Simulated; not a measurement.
# WNH (singlet): inputs that go wrong

2 inputs are run for WNH (singlet) as typed; the log has to tell whether the result can be used and what must change.

Program: an electronic-structure code, Gaussian basis. Level of theory: the settings change from run to run. These are calculated values, not measurements.

22 further runs of the same task are left out: 1 for a known fault of the program, 8 that didn't finish, 13 set aside as unsound or not needed. Runs told in other sessions of the task aren't counted.

## 1. The geometry

The geometry is a PBE0/def2-TZVP stationary point (not a proven minimum) of the parent state, kept for this charge and spin. No spin-orbit coupling is included. Elements past krypton take def2 core potentials.

3 atoms, charge 0, spin multiplicity 1.

Atoms are counted from 1 here; the program's logs count them from 0.

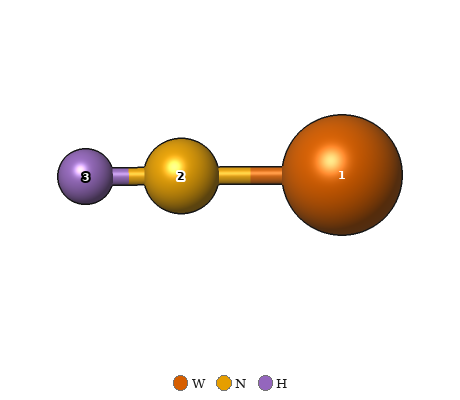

The structure; tungsten orange, nitrogen amber, hydrogen purple; atoms are numbered from 1 in the order of the file.

## 2. Try 1

File in.yaml:

```yaml
crystal:
  periodic: [false, false, false]
  atoms:
    - {symbol: W, position_ang: [0.000000, 0.000000, -0.774908]}
    - {symbol: N, position_ang: [0.000000, 0.000000, 0.120711]}
    - {symbol: H, position_ang: [0.000000, 0.000000, 0.654197]}
basis:
  gaussian: {orbitals: def2-SVP}
magnetization: {spin_polarized: true, initial_magnetization: 0}
hamiltonian: {xc: hf, pseudopotentials: {relativity: none}}
scf: {lower_state_search: off}
output: {forces: true, orbitals: {seedname: orbitals}}
```

Started as:

```console
$ dft run in.yaml --threads 1 --pin off --events-out ev --progress --plain --max-ram 2393MiB
```

Output:

```text
Functional definition: HF
  name "HF"
  cite "Fock, Z. Phys. 61, 126 (1930) doi:10.1007/BF01340294"
  parent pbe
  exchange = exact_x
  correlation = 0
these checks for a lower state are left out or cut short: stability, starts, cluster_reference, orbital_swaps, neighbouring_geometries, increment
508 factors; integrals over basis functions are off by at most 1.3e-3 eV
mean field evaluation 1: about -3181.2389 eV, gradient 3.0e1 eV
mean field evaluation 2: about -3181.2600 eV, gradient 3.0e1 eV
mean field evaluation 4: about -3183.9511 eV, gradient 2.6e0 eV
mean field evaluation 8: about -3183.9959 eV, gradient 3.9e-3 eV
mean field -3183.99590165 eV, -117.0096911957 hartree, gradient 1.0e-6 eV, S^2 0.000000; 0 other end points of the search recorded, 0 dependent functions left out
the calculation of the forces begins
reference -3183.99590165 eV, -117.0096911957 hartree; 11, 11 occupied and 40, 40 virtual orbitals, 508 factors
Total energy: -3183.99590165 eV, -117.0096911957 hartree
Atom 0 at     0.000000     0.000000    -0.774908 Å, force     0.000000     0.000000  -510.690761 eV/Å
Atom 1 at     0.000000     0.000000     0.120711 Å, force    -0.000000    -0.000000   374.586712 eV/Å
Atom 2 at     0.000000     0.000000     0.654197 Å, force    -0.000000     0.000000   136.104049 eV/Å
Dipole moment:     0.000000     0.000000     1.098855 e Å
Checks for a lower state left out: stability, starts, cluster_reference, orbital_swaps, neighbouring_geometries, increment
```

Run time: 0.51 s. Hardware: 1 thread of Arm Neoverse V1, shared host.

What is wrong: The run converged, which proves nothing about the input. The coordinates are scaled by the bohr-ångström factor. The shortest distance is 0.53 Å, against 1.01 Å in the geometry of step 1. Its energy belongs to another geometry. To mend it, restore the coordinates in ångström.

## 3. Try 2

File in.yaml:

```yaml
crystal:
  periodic: [false, false, false]
  atoms:
    - {symbol: W, position_ang: [0.000000, 0.000000, -1.464300]}
    - {symbol: N, position_ang: [0.000000, 0.000000, 0.228100]}
    - {symbol: H, position_ang: [0.000000, 0.000000, 1.236200]}
basis:
  gaussian: {orbitals: def2-SVP}
correlation: {active_space: {window: {electrons: 2, orbitals: 2}, states: [{multiplicity: 1, irrep: Sigma, weights: [1]}]}}
scf: {lower_state_search: full}
```

Launched as before.

Output:

```text
Functional definition: HF
  name "HF"
  cite "Fock, Z. Phys. 61, 126 (1930) doi:10.1007/BF01340294"
  parent pbe
  exchange = exact_x
  correlation = 0
928 factors; integrals over basis functions are off by at most 1.7e-7 eV
mean field evaluation 1: about -3295.4829 eV, gradient 4.0e1 eV
mean field evaluation 2: about -3295.4888 eV, gradient 4.0e1 eV
mean field evaluation 4: about -3298.9511 eV, gradient 3.8e0 eV
mean field evaluation 8: about -3299.0118 eV, gradient 1.2e-3 eV
mean field evaluation 16: about -3289.3733 eV, gradient 1.1e-1 eV
mean field evaluation 32: about -3289.1618 eV, gradient 3.1e1 eV
mean field evaluation 64: about -3295.3353 eV, gradient 8.4e0 eV
mean field evaluation 96: about -3288.1589 eV, gradient 4.4e1 eV
mean field evaluation 128: about -3295.0900 eV, gradient 3.8e-1 eV
mean field evaluation 160: about -3295.0929 eV, gradient 7.1e-2 eV
mean field -3299.01180908 eV, -121.2364478333 hartree, gradient 2.5e-6 eV, S^2 0.000000; 7 other end points of the search recorded, 0 dependent functions left out
reference -3299.01180908 eV, -121.2364478333 hartree; 11, 11 occupied and 40, 40 virtual orbitals, 928 factors
Error: the irrep Sigma is not accepted for these orbitals, which take A1, B1, B2, A2, or 1 to 4
```

Wall time 1.5 s (1 thread of Arm Neoverse V1, shared host).

What is wrong: The run stopped with an error. The symmetry label isn't among those of the (sub)group in which the program labels its orbitals. Fix: name an irrep that the log lists.

## 4. Summary

```csv
try,level,ended,cause,time
1,HF/def2-SVP,converged,the coordinates are scaled by the bohr-ångström factor,0.51 s
2,"CASSCF(2,2)/def2-SVP",stopped by an error,the symmetry label isn't among those of the (sub)group in which the program labels its orbitals,1.5 s
```

1 converged, 1 stopped by an error. The input that converges on a wrong geometry or spin is the dangerous one: no error points at it, so geometry and ⟨S²⟩ have to be checked.
